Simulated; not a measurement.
# Relaxation around S on the P site in P₄Ru

S on the P site in P₄Ru, a crystal with space group P2₁/c: neutral, in a supercell of 40 atoms whose total spin moment was set to 1 μB. The atoms were relaxed with PBEsol.

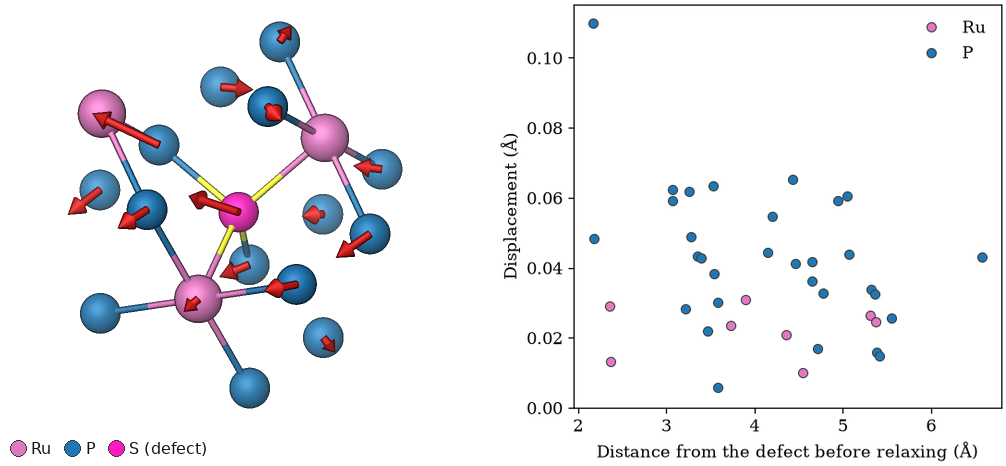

Left: the surroundings of the defect before relaxing, with arrows 14 times as long as the displacements. Right: how far each other atom moves.

The nearest neighbours of the S atom are two P and two Ru. Their distance from it grows from 2.27 to 2.30 Å on average. The largest displacement of another atom is 0.11 Å; beyond 4.6 Å, half the shortest distance between a defect and its periodic image, no atom moves by more than 0.07 Å.

Run time: 1.8 min on 2 threads of Arm Neoverse V2, shared host (relaxation of atoms, PBEsol, spin-polarised, P31Ru8S, 40 atoms, k-mesh 1×1×1, cutoff 420 eV).
